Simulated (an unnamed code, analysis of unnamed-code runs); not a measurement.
**Charge state +1 of V_Br in LiBr (Fm-3m)**

How does the lattice of LiBr (Fm-3m) respond to V_Br at charge +1, and which states lie at the filling edge? The model is a cell of 54 host atoms with 1 Br taken out.

Program: the unnamed code. Level of theory: plane-wave PAW DFT, LDA; relaxation and single points of a defect supercell at fixed charge in a uniform background. Results are calculated unless marked as measured.

**1. Set-up**

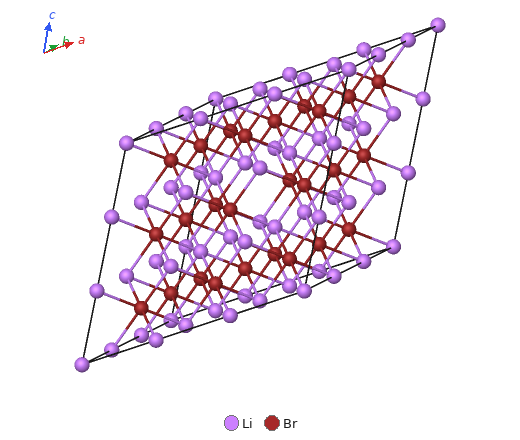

Start, viewed slightly off an axis; lithium purple, bromine red. Bonds to atoms that aren't drawn are left out. Some periodic images of atoms are drawn too.

The cell holds 53 atoms: 27 Li and 26 Br. Its edges and angles: a = 11.265 Å, b = 11.265 Å, c = 11.265 Å, α = 60.0°, β = 60.0°, γ = 60.0°. It derives from LiBr (space group Fm-3m). Nearest the centre at fractional (0.500, 0.500, 0.500): Li28 at 2.66 Å, Li32 at 2.66 Å, Li44 at 2.66 Å, Li34 at 2.66 Å, Li50 at 2.66 Å, Li46 at 2.66 Å, Br12 at 3.75 Å, Br16 at 3.75 Å. The cell carries charge +1.

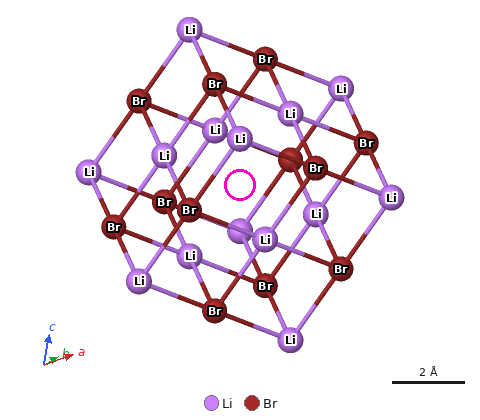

The atoms within 5 Å of the centre. A ring marks the centre wherever it is empty.

As a file:

```xyz
53
Lattice="0.0000 7.9654 7.9654 7.9654 0.0000 7.9654 7.9654 7.9654 0.0000" Properties=species:S:1:pos:R:3 pbc="T T T"
Li    0.0000    0.0000    0.0000
Br    2.6551    2.6551    2.6551
Li    2.6551    2.6551    0.0000
Br    5.3103    5.3103    2.6551
Li    5.3103    5.3103    0.0000
Br    7.9654    7.9654    2.6551
Li    2.6551    0.0000    2.6551
Br    5.3103    2.6551    5.3103
Li    5.3103    2.6551    2.6551
Br    7.9654    5.3103    5.3103
Li    7.9654    5.3103    2.6551
Br   10.6205    7.9654    5.3103
Li    5.3103    0.0000    5.3103
Br    7.9654    2.6551    7.9654
Li    7.9654    2.6551    5.3103
Br   10.6205    5.3103    7.9654
Li   10.6205    5.3103    5.3103
Br   13.2757    7.9654    7.9654
Li    0.0000    2.6551    2.6551
Br    2.6551    5.3103    5.3103
Li    2.6551    5.3103    2.6551
Br    5.3103    7.9654    5.3103
Li    5.3103    7.9654    2.6551
Br    7.9654   10.6205    5.3103
Li    2.6551    2.6551    5.3103
Br    5.3103    5.3103    7.9654
Li    5.3103    5.3103    5.3103
Li    7.9654    7.9654    5.3103
Br   10.6205   10.6205    7.9654
Li    5.3103    2.6551    7.9654
Br    7.9654    5.3103   10.6205
Li    7.9654    5.3103    7.9654
Br   10.6205    7.9654   10.6205
Li   10.6205    7.9654    7.9654
Br   13.2757   10.6205   10.6205
Li    0.0000    5.3103    5.3103
Br    2.6551    7.9654    7.9654
Li    2.6551    7.9654    5.3103
Br    5.3103   10.6205    7.9654
Li    5.3103   10.6205    5.3103
Br    7.9654   13.2757    7.9654
Li    2.6551    5.3103    7.9654
Br    5.3103    7.9654   10.6205
Li    5.3103    7.9654    7.9654
Br    7.9654   10.6205   10.6205
Li    7.9654   10.6205    7.9654
Br   10.6205   13.2757   10.6205
Li    5.3103    5.3103   10.6205
Br    7.9654    7.9654   13.2757
Li    7.9654    7.9654   10.6205
Br   10.6205   10.6205   13.2757
Li   10.6205   10.6205   10.6205
Br   13.2757   13.2757   13.2757
```

Known beforehand: the electronic dielectric constant, 3.56, and the static one, 12.63, from a response run on this crystal (DFPT, PBEsol) at that run's own cell.

The cell's shortest repeat is 11.3 Å.

**2. Relaxation, LDA**

Each atom starts 0.05 Å or so off its site in a random direction: a symmetric start keeps its symmetry, and would miss off-centre moves and Jahn–Teller distortions. Forces are taken at the zone centre alone. The cell holds 1 electron fewer than the neutral one, with a uniform background that keeps it neutral on the whole.

The input, qp1.relax_smeared/input.yaml:

```yaml
crystal:
  lattice:
    - [0.0, 2.65513697, 2.65513697]
    - [2.65513697, 0.0, 2.65513697]
    - [2.65513697, 2.65513697, 0.0]
  atoms:
    - { symbol: Li, position: [0.0, 0.0, 0.0] }
    - { symbol: Br, position: [0.5, 0.5, 0.5] }
  supercell: [3, 3, 3]
  defects: [{ vacancy: 27 }]
total_charge: 1
basis:
  ecutwfc: 420
  xc_grid: 2
hamiltonian:
  xc: lda
kpoints:
  mp_grid: { grid: [1, 1, 1] }
scf:
  occupations: { method: fermi_dirac, width: 0.01 }
  max_iter: 60
output:
  forces: true
  charged_corrections: { epsilon: 3.56, static_epsilon: 12.63 }
relax:
  f_tol: 0.01
  max_steps: 80
  random_displacement: { amplitude: 0.05, seed: 7 }
checkpoint:
  write: "../qp1.relax_smeared.run"
  compress: false
  write_wavefunctions: true
  write_every: 100000
```

Run with:

```console
$ dft run input.yaml --threads 4 --pin off --max-ram 7536MiB --backend cpu --events-out ev --progress --plain --runs-dir out
```

Numbers of over 12 decimals in the logs are rounded to 6 here.

What it wrote:

```text
[... repeated set-up lines and file paths are left out, and long positions are rounded to six places ...]
Engine: dft, x86_64-unknown-linux-gnu
Pseudopotentials: kind: paw
Pseudopotential: Li, paw, valence charge 3, recommended cutoff 420 eV (normal), Li.paw
Pseudopotential: Br, paw, valence charge 7, recommended cutoff 420 eV (normal), Br.paw
Functional definition: SPW92
  exchange = slater_x
  correlation = pw_c
Crystal: 53 atoms, lattice volume = 1010.775 Å³
Basis set: ecut = 420 eV, 19795 PW (Γ), exchange–correlation on 160×160×160 points (8 copies of the dense FFT grid, shifted against one another)
Bands: 184, of which v1, the nominal top of the filled ones, is band 131 counted from 1 (130 counted from 0)
Symmetry: 1 space group operations
k-points: 1
Non-local potential: Li, projectors of the file, l = 0: 3, l = 1: 2, l = 2: 1
Non-local potential: Br, projectors of the file, l = 0: 2, l = 1: 2, l = 2: 2
PAW form: soft (Blöchl's): semilocal exchange-correlation on the pseudo side does not see the compensation charge
PAW frozen core: Br, regenerated for the run's functional, and the local potential with it (the file was generated under x = pbe(κ = 0.804, μ = 0.219515), c = pbe(β = 0.066725))
PAW one-centre angular grid: Li, 110 points (default); XC on 64 Gauss nodes
PAW one-centre angular grid: Br, 110 points (default); XC on 64 Gauss nodes
Initial density: superposition of atomic densities (neutral atoms scaled as one to the charged cell's electrons: chi_scale 0, normalization atom), corrected by the library's trained network
Initial wavefunctions: pseudopotential atomic-orbital guess
Functional: x = slater, c = lda
SCF iter   1: F=—  HF=-75569.637674 eV  |F-HF|=—  |Δ(HF+E_count)|=         —  Δρ=5.23e-3  dr2=4.18e-1  ethr=1.77e-3  ⟨swp⟩=8.0  Hψ=932  notcnv=0  defer=24
preconditioner: auto → Resta (q_TF=auto, 2.179 Å⁻¹)  ε∞=3.1  [insulator: Δε(μ)=3.124 eV  Ē_g=11.763 eV  σ=0.010 eV  W_gap=1.00  n_scr=168 (ndim 8)  ℏωp=16.8 eV  f_vac=0.000  D(μ)=0.00/eV (n_scr^D=0)  ε∞_Penn≈3.1]
SCF iter   2: F=—  HF=-75569.443960 eV  |F-HF|=—  |Δ(HF+E_count)|=   1.94e-1  Δρ=2.20e-3  dr2=8.50e-2  ethr=1.60e-4  ⟨swp⟩=3.0  Hψ=352  notcnv=0  defer=44
SCF iter   3: F=—  HF=-75569.410607 eV  |F-HF|=—  |Δ(HF+E_count)|=   3.34e-2  Δρ=5.72e-4  dr2=1.12e-2  ethr=3.24e-5  ⟨swp⟩=3.0  Hψ=282  notcnv=0  defer=44
SCF iter   4: F=—  HF=-75569.411876 eV  |F-HF|=—  |Δ(HF+E_count)|=   1.27e-3  Δρ=1.57e-4  dr2=8.09e-4  ethr=4.27e-6  ⟨swp⟩=3.0  Hψ=236  notcnv=0  defer=44
SCF iter   5: F=—  HF=-75569.413170 eV  |F-HF|=—  |Δ(HF+E_count)|=   1.29e-3  Δρ=3.81e-5  dr2=3.71e-5  ethr=3.09e-7  ⟨swp⟩=2.0  Hψ=265  notcnv=0  defer=44
SCF iter   6: F=—  HF=-75569.413195 eV  |F-HF|=—  |Δ(HF+E_count)|=   2.54e-5  Δρ=1.06e-5  dr2=2.74e-6  ethr=1.42e-8  ⟨swp⟩=2.0  Hψ=243  notcnv=0  defer=44
SCF iter   7: F=-75569.413195 eV  HF=-75569.413195 eV  |F-HF|=1.95e-8  |Δ(HF+E_count)|=   4.72e-8  Δρ=2.57e-6  dr2=1.09e-7  ethr=9.54e-10  ⟨swp⟩=4.0  Hψ=525  notcnv=0
SCF 1 converged in 7 iterations: F = -75569.413195 eV  dr2 = 1.09e-7
  greatest PAW one-centre occupation: 1.000 electrons in one spin orbital (limit 2), on the Li atom at site 16 (counted from 0), in its partial waves of l = 0
relax step   1: F+E_penalty+E_count = -75569.41319543 eV  Δ(F+E_penalty+E_count) = +0.000e0 eV  max|allowed force component| = 7.119e-1 eV/Å  Δτ_max = 0.0000 Å  (7 SCF iters, dr2 threshold 2.50e-6 eV, accepted)
[... the SCF cycles and remarks between the steps are left out from here to the last step ...]
relax step   2: F+E_penalty+E_count = -75570.12963794 eV  Δ(F+E_penalty+E_count) = -7.164e-1 eV  max|allowed force component| = 2.174e-1 eV/Å  Δτ_max = 0.1950 Å  (6 SCF iters, dr2 threshold 3.17e-5 eV, accepted)
relax step   3: F+E_penalty+E_count = -75570.22510041 eV  Δ(F+E_penalty+E_count) = -9.546e-2 eV  max|allowed force component| = 5.374e-2 eV/Å  Δτ_max = 0.1389 Å  (6 SCF iters, dr2 threshold 2.95e-6 eV, accepted)
relax step   4: F+E_penalty+E_count = -75570.23111602 eV  Δ(F+E_penalty+E_count) = -6.016e-3 eV  max|allowed force component| = 2.841e-3 eV/Å  Δτ_max = 0.0276 Å  (5 SCF iters, dr2 threshold 1.81e-7 eV, accepted)
iter 1 solved again at ethr=3.88e-11 eV; its pass at ethr=3.10e-3 eV (dr2=1.02e-7 eV) is discarded
SCF iter   1: F=—  HF=-75570.231116 eV  |F-HF|=—  |Δ(HF+E_count)|=         —  Δρ=2.05e-6  dr2=1.02e-7  ethr=3.88e-11  ⟨swp⟩=1.0  Hψ=512  notcnv=0  defer=44
SCF iter   2: F=-75570.231116 eV  HF=-75570.231116 eV  |F-HF|=7.78e-8  |Δ(HF+E_count)|=   7.18e-8  Δρ=1.19e-6  dr2=4.07e-8  ethr=3.82e-11  ⟨swp⟩=2.0  Hψ=433  notcnv=0
SCF 5 converged in 2 iterations: F = -75570.231116 eV  dr2 = 4.07e-8
relax step   5: F+E_penalty+E_count = -75570.23111604 eV  Δ(F+E_penalty+E_count) = -1.771e-8 eV  max|allowed force component| = 2.854e-3 eV/Å  Δτ_max = 0.0000 Å  (2 SCF iters, accepted)
NSCF: frozen V_eff on 1 k-points
the band table was solved once a step of the walk had ended and its energy, with any forces and stress, was formed, with the checks that follow a solve (981 applications of the Hamiltonian). They found nothing against the state; [...]
SCF converged after 2 iterations
Free energy (F): -75570.231116 eV
Harris-Foulkes:  -75570.231116 eV  (|F-HF|=7.78e-8)
Internal energy: -75570.231116 eV  (E = F + TS)
E sigma→0 (E₀):  -75570.231116 eV
Fermi energy:    4.613833 eV
--- Per-component energies (eV) ---
  E_band       = -2592.332170
  E_kinetic    = 4113.657410
  E_local      = -8245.723924  (includes V_loc(G=0)·N_el)
  E_nonlocal   = 979.177589
  E_hartree    = 2161.143260
  E_xc         = -7109.082849
  E_vxc        = -3137.773497  (∫ρ·V_xc dr)
  E_paw        = -56675.818946  (= ΣΔE_a)
  E_vpaw       = -623.951945  (= ΣTr[D̂ρ^β])
  E_aug_tail   = 0.000034  (compensation charges beyond the density's cutoff)
  E_ewald      = -10798.952984
  E_core_change = 5.369294  (= ΣΔE_core)
  E_smearing   = -0.000000  (= −TS)
  E_closure    = -0.000000  (closes the sum)
  E_deformation_potential = 11.474178  (in the stress; not in F)
  Σ components = -75570.231116   (vs F -75570.231116, Δ=0.00e0)
--- Forces (eV/Å), atoms counted from 1 ---
  atom   1  Li     0.00036901    -0.00033483    -0.00008801
  atom   2  Br     0.00047145    -0.00026451     0.00043148
  [... 9 atoms left out ...]
  atom  12  Br    -0.00044115     0.00053903     0.00139319
  [... 3 atoms left out ...]
  atom  16  Br     0.00064395     0.00010270     0.00022499
  [... 11 atoms left out ...]
  atom  28  Li    -0.00046721     0.00099223     0.00285441
  atom  29  Br    -0.00002523    -0.00023023    -0.00026799
  [... 1 atom left out ...]
  atom  31  Br    -0.00011957     0.00054236    -0.00088446
  atom  32  Li    -0.00089957     0.00274782    -0.00036196
  [... 1 atom left out ...]
  atom  34  Li    -0.00250333    -0.00020200    -0.00053040
  [... 9 atoms left out ...]
  atom  44  Li     0.00243225    -0.00017208    -0.00053625
  [... 1 atom left out ...]
  atom  46  Li     0.00039940    -0.00258335     0.00067535
  [... 3 atoms left out ...]
  atom  50  Li    -0.00033081    -0.00041327    -0.00285264
  [... 3 atoms left out ...]
  max |Σ_I F_I| component: 3.24e-6 eV/Å
--- Charged-cell corrections in eV (Makov–Payne, q = +1.000 e, ε = 12.630) ---
  F (periodic)     = -75570.231116  (uncorrected; the corrections below are reported, never added to it)
  E_corr1          = +0.164061  (monopole, q²α_M/2εL)
  F Makov-Payne    = -75570.067055  (F + E_corr1; no measured alignment; for a localised charge, not one spread in a band: unchecked)
  no potential alignment in this run, which stands beside a crystal: run the host's input off dft write-host-input, and read the two finished runs by dft place-levels (neither reads a slab, a wire or a sheet, whose cell leaves a vacuum)
--- Band table (eV) ---
  k-point 0: bands = ["-40.7369", "-40.7368", "-40.7367", "-40.7366", [... 176 left out ...] "11.1958", "11.3858", "11.3859", "11.5607"]
--- Relaxed structure (5 steps of the walk, 5 accepted, 0 SCFs on fresh bases) ---
  F+E_penalty+E_count = -75570.23111604 eV   max|allowed force component| = 2.854e-3 eV/Å
  atoms:
    - { symbol: Li, position: [-0.000732, 0.000443, 5.154632888444257e-5] }
    - { symbol: Br, position: [0.165677, 0.166844, 0.166544] }
    [... 9 atoms left out ...]
    - { symbol: Br, position: [0.171581, 0.500455, 0.827694] }
    [... 3 atoms left out ...]
    - { symbol: Br, position: [0.171819, 0.827895, 0.500076] }
    [... 11 atoms left out ...]
    - { symbol: Li, position: [0.315600, 0.317085, 0.683550] }
    - { symbol: Br, position: [0.499223, 0.500504, 0.827542] }
    [... 1 atom left out ...]
    - { symbol: Br, position: [0.499253, 0.828058, 0.172519] }
    - { symbol: Li, position: [0.315708, 0.684036, 0.316585] }
    [... 1 atom left out ...]
    - { symbol: Li, position: [0.315796, 0.683982, 0.683545] }
    [... 9 atoms left out ...]
    - { symbol: Li, position: [0.682774, 0.316980, 0.316551] }
    [... 1 atom left out ...]
    - { symbol: Li, position: [0.682733, 0.316893, 0.683578] }
    [... 3 atoms left out ...]
    - { symbol: Li, position: [0.682726, 0.684011, 0.316637] }
    [... 3 atoms left out ...]
```

Wall time 14 s (4 threads of Intel Xeon Platinum 8259CL at 2.50GHz (Skylake/Cascade Lake), shared host); peak memory 1.1 GiB; 50 s of CPU time.

Step by step:

```tsv
step	energy less that of the first step (eV)	largest force component (eV/Å)
1	0.0000	0.7119
2	-0.7164	0.2174
3	-0.8119	0.0537
4	-0.8179	0.0028
5	-0.8179	0.0029
```

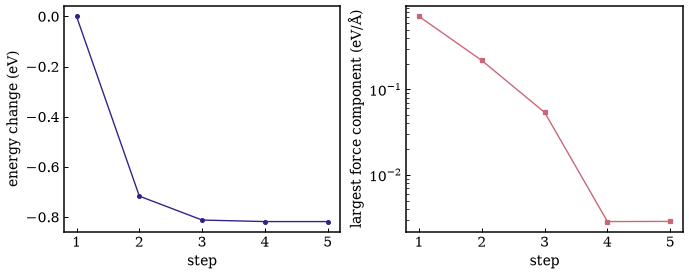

Energy and largest force along the relaxation.

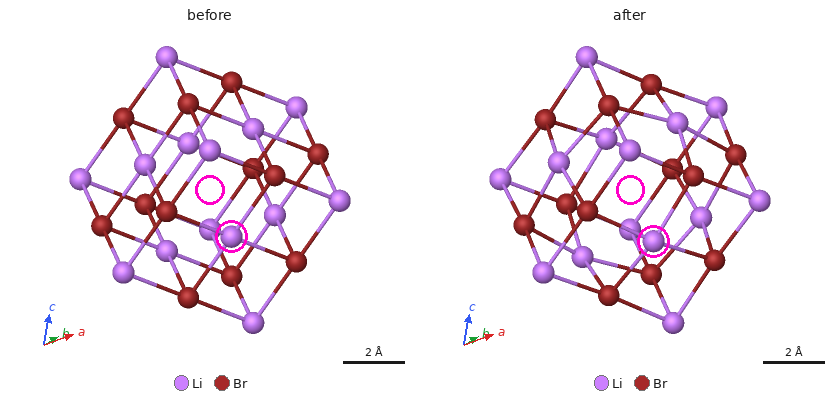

Before and after: the atoms that start within 5 Å of the centre. Li44, which moves most, is ringed if it is among them. A ring with no atom in it marks the empty centre.

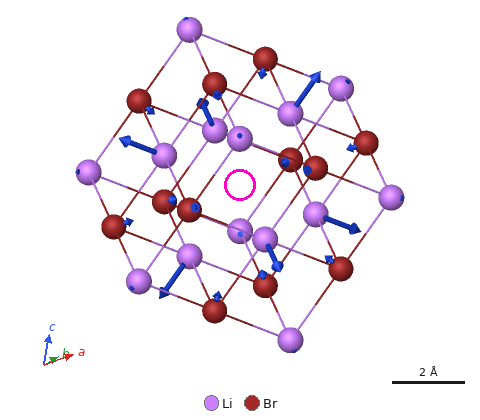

Displacements in the relaxation from the typed sites near the centre, exaggerated, the mean shift taken out; the longest in the cell stands for 0.27 Å. A ring marks the centre wherever it is empty.

The atoms that moved most (Å, from the sites as typed, ahead of the random displacement, the mean shift of all atoms taken out):

```tsv
atom	dx	dy	dz	length
Li44	-0.268	0.000	0.000	0.268
Li28	0.001	-0.001	-0.268	0.268
Li50	0.001	0.000	0.268	0.268
Li46	-0.001	0.268	-0.001	0.268
Li32	0.000	-0.268	0.000	0.268
Li34	0.268	0.000	0.001	0.268
Br16	-0.047	0.047	0.000	0.067
Br22	0.047	0.000	0.047	0.066
```

The largest force component ends at 0.0029 eV/Å, within the tolerance of 0.01 eV/Å. The energy fell by 0.82 eV, counted from the randomly displaced start.

The atoms nearest to the centre after the run:

```tsv
atom	distance (Å)
Li46	2.918
Li44	2.919
Li50	2.921
Li28	2.926
Li34	2.928
Li32	2.929
Br45	3.684
Br39	3.684
Br43	3.684
Br22	3.687
Br24	3.687
Br29	3.688
Br26	3.691
Br31	3.692
Br33	3.693
Br16	3.695
```

(Continued in part 2 of 2.)

[Logs are printed without paths, hosts, clocks, repeated set-up lines and the standing remarks that a program may print on its own settings, such as how far it seeks lower states.]

[Hosts, paths, dates, database ids (printed as entryN), source tags and the programs' standing remarks are cut or masked in the printed files.]

[A defect's name tells the site on which it was built; relaxed atoms can leave that site.]

[For some hosts the program warned that the k-mesh of the response run may be too coarse for force constants and the static dielectric constant; such warnings are not shown here.]
